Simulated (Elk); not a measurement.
# Collinear magnetic orders of NiCl2 with Elk

Aim: find out whether NiCl2 carries moments, and which collinear order costs least.

Method: PBE with U = 6.00 eV on Ni d; all-electron APW+lo, Dirac cores, scalar-relativistic bands, in Elk 11.2.3 (patched build).

The database entry behind the starting cell differs from later determinations by our own check (an axis about 1.8 % long against later determinations), so it need not match the best structure at ambient conditions.

### 1. The starting structure

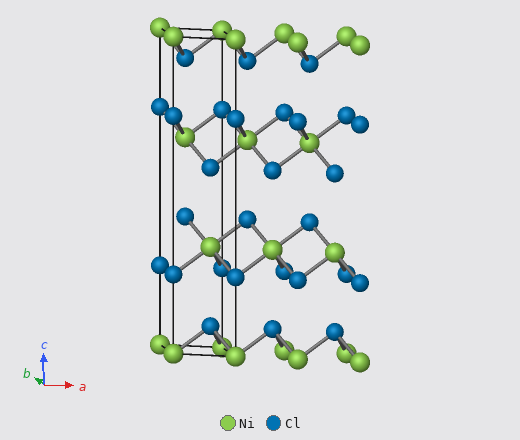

The cell as given, slightly off an axis (nickel green, chlorine blue). 3×1×1 cells are drawn. This picture shows the conventional cell, with its axes. Bonds to atoms that aren't drawn are left out. Some periodic images of atoms are drawn too.

### 2. Run 1 (ferro +)

The parallel start comes first: it fits the smallest cell, keeps the most symmetry and shows whether parallel moments form. A Hubbard U of customary size acts on the open shell; it was not fitted to this crystal.

The last three numbers of an atom's line are a seed field in its sphere. It points against the wanted moment and shrinks by the factor reducebf each loop.

The input, elk.in:

```
tasks
  0
  33
  73

xctype
  20

rgkmax
  7.0

nempty
  8

swidth
  0.001837

reducebf
  0.6

epsengy
  1e-05

maxscl
  100

lmaxi
  3

lmaxo
  10

lmaxapw
  10

spinpol
  .true.

sppath
  './'

avec
  3.34764982977 1.93276653043 10.91946745673
  -3.34764982977 1.93276653043 10.91946745673
  0.00000000000 -3.86553306067 10.91946745673

atoms
  2
  'Ni.in'
  1
  0.0000000000 0.0000000000 0.0000000000   0.000000 0.000000 -0.200000
  'Cl.in'
  2
  0.2500000000 0.2500000000 0.2500000000   0.000000 0.000000 0.000000
  0.7500000000 0.7500000000 0.7500000000   0.000000 0.000000 0.000000

ngridk
  8 8 8

dft+u
  1 1
  1 2 0.220496 0.000000

plot3d
  0 0 0
  1 0 0
  0 1 0
  0 0 1
  31 31 31
```

Command:

```console
OMP_NUM_THREADS=4 elk
```

Numbers of over 12 decimals in the logs are rounded to 6 here.

The program printed:

```text
Warning(init1): few empty states an atom for a second variation :    8.000000000
 they are its basis, with spin, DFT+U, afieldc (12 by default), in Hartree-Fock and RDMFT; 30 and more for pressures
Warning(gndstate): core states of species 1 leak from the muffin-tin :   0.2610730941E-03

--- INFO.OUT ---
┌─────────────────────────┐
│ Elk code version 11.2.3 │
└─────────────────────────┘

All units are atomic (Hartree, Bohr, etc.)

┌─────────────────────────────────────────────────┐
│ Ground-state run starting from atomic densities │
└─────────────────────────────────────────────────┘

Lattice vectors :
   3.347649830       1.932766530       10.91946746
  -3.347649830       1.932766530       10.91946746
   0.000000000      -3.865533061       10.91946746

Reciprocal lattice vectors :
  0.9384472132      0.5418127512      0.1918037771
 -0.9384472132      0.5418127512      0.1918037771
  0.2165787591E-16  -1.083625502      0.1918037771

Unit cell volume      :    423.9085037
Brillouin zone volume :   0.5851503597

Muffin-tin inner radius fraction :   0.1000000000E-01

Nuclei treated as point charges

Species : 1 (Ni)
 parameters loaded from : Ni.in
 name : nickel
 nuclear charge    :   -28.00000000
 electronic charge :    28.00000000
 atomic mass :    106991.5231
 muffin-tin radius :    2.400000000
 number of radial points in muffin-tin :    993
 inner part over the whole radius :   0.9944305101E-02
 number on inner part of muffin-tin    :    701
 approximate nuclear radius :   0.7325707712E-04
 number of mesh points to nuclear radius :    335
 atomic positions (lattice), magnetic fields (Cartesian) :
  1 :   0.00000000  0.00000000  0.00000000    0.00000000  0.00000000 -0.20000000

Species : 2 (Cl)
 parameters loaded from : Cl.in
 name : chlorine
 nuclear charge    :   -17.00000000
 electronic charge :    17.00000000
 atomic mass :    64626.86550
 muffin-tin radius :    2.200000000
 number of radial points in muffin-tin :    793
 inner part over the whole radius :   0.9992010025E-02
 number on inner part of muffin-tin    :    555
 approximate nuclear radius :   0.6305718926E-04
 number of mesh points to nuclear radius :    253
 atomic positions (lattice), magnetic fields (Cartesian) :
  1 :   0.25000000  0.25000000  0.25000000    0.00000000  0.00000000  0.00000000
  2 :  -0.25000000 -0.25000000 -0.25000000    0.00000000  0.00000000  0.00000000

Total number of atoms per unit cell :    3
Total muffin-tin volume :    147.1103120
 ratio of muffin-tin to unit cell volume :   0.3470331703

Spin treatment :
 spin-polarised
 global magnetic field (Cartesian) :    0.000000000       0.000000000       0.000000000
 collinear magnetisation in z-direction

Number of Bravais lattice symmetries :   12
Number of crystal symmetries         :   12
Crystal has inversion symmetry
Real symmetric eigensolver will be used

k-point grid :      8     8     8
k-point offset :    0.000000000       0.000000000       0.000000000
k-point set is reduced with full crystal symmetry group
Total number of k-points :       65

Muffin-tin radius times maximum |G+k| :    7.000000000
 using average radius
Maximum |G+k| for APW functions       :    3.088235294
Maximum (1/2)|G+k|²                   :    4.768598616
Maximum |G| for potential and density :    12.00000000
Constant for pseudocharge density :    7
 order of it for each species :   14  14
 order of it for pair densities of each species (exact exchange by exxq0 0: 18) :   11   9
Radial integration step length :    1

G-vector grid sizes :     45    45    45
Number of G-vectors :    12365

Maximum angular momentum used for
 APW functions            :   10
 outer part of muffin-tin :   10
 inner part of muffin-tin :    3

Total nuclear charge    :   -62.00000000
Total core charge       :    32.00000000
Total valence charge    :    30.00000000
Total excess charge     :    0.000000000
Total electronic charge :    62.00000000

Effective Wigner radius, rₛ :    1.177417835

Number of empty states         :     24
Total number of valence states :     80
Total number of core states    :     32

Third-order local-orbitals added for an l without core states : T
Total number of local-orbitals :     32

Exchange-correlation functional :     20     0     0
 Perdew-Burke-Ernzerhof, Phys. Rev. Lett. 77, 3865 (1996)
 gradient requirement :    1
 generalised gradient approximation (GGA)

DFT+U calculation
 fully localised limit (FLL)
 see Phys. Rev. B 52, R5467 (1995)
 species : 1 (Ni), l = 2, U =   0.22049600, J =   0.00000000

Smearing type :    3
 Fermi-Dirac
Smearing width :   0.1837000000E-02
Effective electronic temperature (K) :    580.0787206

Mixing type :    3
 Broyden mixing, J. Phys. A: Math. Gen. 17, L317 (1984)

Kohn-Sham potential initialised from atomic data

┌──────────────────────────────┐
│ Self-consistent loop started │
└──────────────────────────────┘

┌─────────────────┐
│ Loop number : 1 │
└─────────────────┘

Energies :
 Fermi                       :    -0.40344292179632E-01
 sum of occupied eigenvalues :     -1409.2219318704
 electron kinetic            :      2473.8765307874
 core electron kinetic       :      2276.5036351473
 Coulomb                     :     -4798.2470846892
 Coulomb potential           :     -3717.1889466318
 nuclear-nuclear             :     -326.03291825165
 electron-nuclear            :     -5235.5599084235
 Hartree                     :      763.34574198598
 Madelung                    :     -2939.6526113733
 xc potential                :     -165.81568929855
 xc effective B-field        :    -0.77196285136753E-01
 external B-field            :      0.000000
 exchange                    :     -117.39882928168
 correlation                 :     -2.657832
 DFT+U                       :     0.827947
 electron entropic           :    -0.41908015999879E-04
 total energy                :     -2443.5993099242
 (external B-field energy excluded from total)

Density of states at Fermi energy :    1.803181853
 (states/Hartree/unit cell)

Estimated indirect band gap :   0.1485349716E-01
 from k-point 49 to k-point 49
Estimated direct band gap   :   0.1485349716E-01
 at k-point 49

Charges :
 core                        :    32.00000000
 valence                     :    30.00000000
 interstitial                :    3.949999891
 muffin-tins (core leakage)
  species : 1 (Ni)
   atom 1                    :    26.90253426     (  0.2568656888E-03)
  species : 2 (Cl)
   atom 1                    :    15.57373292     (  0.1486624214E-04)
   atom 2                    :    15.57373292     (  0.1486624214E-04)
 total in muffin-tins        :    58.05000011
 total calculated charge     :    61.99971432
 total charge                :    62.00000000
 error                       :   0.2856772717E-03

Moments :
 interstitial                :   0.7079842043E-01
 muffin-tins
  species : 1 (Ni)
   atom 1                    :    1.530703534
  species : 2 (Cl)
   atom 1                    :   0.1992491780
   atom 2                    :   0.1992491780
 total in muffin-tins        :    1.929201890
 total moment                :    2.000000310

┌─────────────────┐
│ Loop number : 2 │
└─────────────────┘

Energies :
 Fermi                       :    -0.46133461608584E-01
 sum of occupied eigenvalues :     -1409.8871010722
 electron kinetic            :      2474.3949028929
 core electron kinetic       :      2276.8235486452
 Coulomb                     :     -4798.2367874644
 Coulomb potential           :     -3718.2664662825
 nuclear-nuclear             :     -326.03291825165
 electron-nuclear            :     -5234.4544500258
 Hartree                     :      762.25058081305
 Madelung                    :     -2939.1035543231
 xc potential                :     -165.89168691214
 xc effective B-field        :    -0.102852
 external B-field            :      0.000000
 exchange                    :     -117.41441399363
 correlation                 :     -2.654684
 DFT+U                       :     0.841474
 electron entropic           :    -0.42217139036789E-11
 total energy                :     -2443.0695081170
 (external B-field energy excluded from total)

Density of states at Fermi energy :   0.5480888601E-07
 (states/Hartree/unit cell)

Estimated indirect band gap :   0.8622859893E-01
 from k-point 65 to k-point 49
Estimated direct band gap   :   0.9055354976E-01
 at k-point 62

Charges :
 core                        :    32.00000000
 valence                     :    30.00000000
 interstitial                :    3.938571301
 muffin-tins (core leakage)
  species : 1 (Ni)
   atom 1                    :    26.77279068     (  0.2572066033E-03)
  species : 2 (Cl)
   atom 1                    :    15.64431901     (  0.1486480463E-04)
   atom 2                    :    15.64431901     (  0.1486480463E-04)
 total in muffin-tins        :    58.06142870
 total calculated charge     :    61.99971397
 total charge                :    62.00000000
 error                       :   0.2860288791E-03

Moments :
 interstitial                :   0.4962448593E-01
 muffin-tins
  species : 1 (Ni)
   atom 1                    :    1.717579043
  species : 2 (Cl)
   atom 1                    :   0.1163984132
   atom 2                    :   0.1163984132
 total in muffin-tins        :    1.950375870
 total moment                :    2.000000356

RMS change in Kohn-Sham potential (target) :    2.673267766     (  0.1000000000E-05)
Absolute change in total energy (target)   :   0.5298018072     (  0.1000000000E-04)

[... loops 3 to 24 left out ...]

┌──────────────────┐
│ Loop number : 25 │
└──────────────────┘

Energies :
 Fermi                       :     0.68376573267483E-01
 sum of occupied eigenvalues :     -1402.4030904657
 electron kinetic            :      2471.8983086462
 core electron kinetic       :      2276.1254799966
 Coulomb                     :     -4796.6208928171
 Coulomb potential           :     -3718.8212139986
 nuclear-nuclear             :     -326.03291825165
 electron-nuclear            :     -5230.5669720994
 Hartree                     :      759.97899753396
 Madelung                    :     -2937.2102858178
 xc potential                :     -155.37089304387
 xc effective B-field        :    -0.109292
 external B-field            :      0.000000
 exchange                    :     -117.29311959115
 correlation                 :     -2.652658
 DFT+U                       :     0.840674
 electron entropic           :    -0.42097958120763E-11
 total energy                :     -2443.8276874518
 (external B-field energy excluded from total)

Density of states at Fermi energy :   0.5444220424E-07
 (states/Hartree/unit cell)

Estimated indirect band gap :   0.1171275620
 from k-point 65 to k-point 17
Estimated direct band gap   :   0.1206525224
 at k-point 63

Charges :
 core                        :    32.00000000
 valence                     :    30.00000000
 interstitial                :    3.952456647
 muffin-tins (core leakage)
  species : 1 (Ni)
   atom 1                    :    26.73066116     (  0.2610730887E-03)
  species : 2 (Cl)
   atom 1                    :    15.65844110     (  0.1501546985E-04)
   atom 2                    :    15.65844110     (  0.1501546985E-04)
 total in muffin-tins        :    58.04754335
 total calculated charge     :    61.99971003
 total charge                :    62.00000000
 error                       :   0.2899665690E-03

Moments :
 interstitial                :   0.4698381303E-01
 muffin-tins
  species : 1 (Ni)
   atom 1                    :    1.747180009
  species : 2 (Cl)
   atom 1                    :   0.1029182508
   atom 2                    :   0.1029182508
 total in muffin-tins        :    1.953016510
 total moment                :    2.000000323

RMS change in Kohn-Sham potential (target) :   0.5887915832E-06 (  0.1000000000E-05)
Absolute change in total energy (target)   :   0.1050779701E-05 (  0.1000000000E-04)

Convergence targets achieved

┌──────────────────┐
│ Loop number : 26 │
└──────────────────┘

Energies :
 Fermi                       :     0.68376582129226E-01
 sum of occupied eigenvalues :     -1402.4030896348
 electron kinetic            :      2471.8983071195
 core electron kinetic       :      2276.1254795159
 Coulomb                     :     -4796.6208921376
 Coulomb potential           :     -3718.8212147146
 nuclear-nuclear             :     -326.03291825165
 electron-nuclear            :     -5230.5669700651
 Hartree                     :      759.97899617907
 Madelung                    :     -2937.2102847804
 xc potential                :     -155.37089005986
 xc effective B-field        :    -0.109292
 external B-field            :      0.000000
 exchange                    :     -117.29311954109
 correlation                 :     -2.652658
 DFT+U                       :     0.840674
 electron entropic           :    -0.42097922126867E-11
 total energy                :     -2443.8276882539
 (external B-field energy excluded from total)

Density of states at Fermi energy :   0.5444216283E-07
 (states/Hartree/unit cell)

Estimated indirect band gap :   0.1171275715
 from k-point 65 to k-point 17
Estimated direct band gap   :   0.1206523672
 at k-point 63

Charges :
 core                        :    32.00000000
 valence                     :    30.00000000
 interstitial                :    3.952456612
 muffin-tins (core leakage)
  species : 1 (Ni)
   atom 1                    :    26.73066113     (  0.2610730941E-03)
  species : 2 (Cl)
   atom 1                    :    15.65844113     (  0.1501547002E-04)
   atom 2                    :    15.65844113     (  0.1501547002E-04)
 total in muffin-tins        :    58.04754339
 total calculated charge     :    61.99971003
 total charge                :    62.00000000
 error                       :   0.2899665803E-03

Moments :
 interstitial                :   0.4698372185E-01
 muffin-tins
  species : 1 (Ni)
   atom 1                    :    1.747179854
  species : 2 (Cl)
   atom 1                    :   0.1029183739
   atom 2                    :   0.1029183739
 total in muffin-tins        :    1.953016601
 total moment                :    2.000000323

┌──────────────────────────────┐
│ Self-consistent loop stopped │
└──────────────────────────────┘

Warning : core states of species 1 leak from the muffin-tin :   0.2610730941E-03

Wrote STATE.OUT
```

Elapsed: 7.2 min, on 4 threads of Arm Neoverse V1, shared host; peak memory 0.46 GiB; 28 min of CPU time.

Spin moment in the muffin-tin sphere by atom:

| atom | spin moment in the muffin-tin sphere (μB) |
| --- | --- |
| Ni1 | 1.75 |
| Cl2 | 0.10 |
| Cl3 | 0.10 |

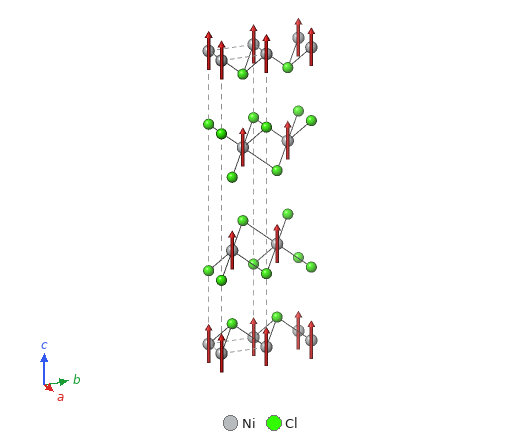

Spin moment in the muffin-tin sphere as arrows, the longest 1.75 μB. Up and down stand for the sign. Arrows give size and sign along the axis of quantisation, drawn up and down the page. Bonds to atoms that aren't drawn are left out. 1×2×1 conventional cells are drawn. Some periodic images of atoms are drawn too.

Read from the output:

| Item | Value |
| --- | --- |
| density of states at the Fermi level | 2.00e-9 states/eV/cell |
| moment between the spheres | 0.04698 μB |
| magnetization | 2 μB |
| final state | ferromagnetic |

After 26 cycles the largest moment stands at 1.75 μB.

[end of part 1 of 2]

[Logs and program files are shortened in this print: banners, set-up blocks, solver, clock and traceback lines can be left out without a mark of their own.]

[Logs are printed without paths, hosts, clocks, repeated set-up lines and the standing remarks that a program may print on its own settings, such as how far it seeks lower states.]

[Hosts, paths, dates, database ids (printed as entryN), source tags and the programs' standing remarks are cut or masked in the printed files.]

[Where a cell is said to come from a database of computed structures, the database is the Materials Project.]
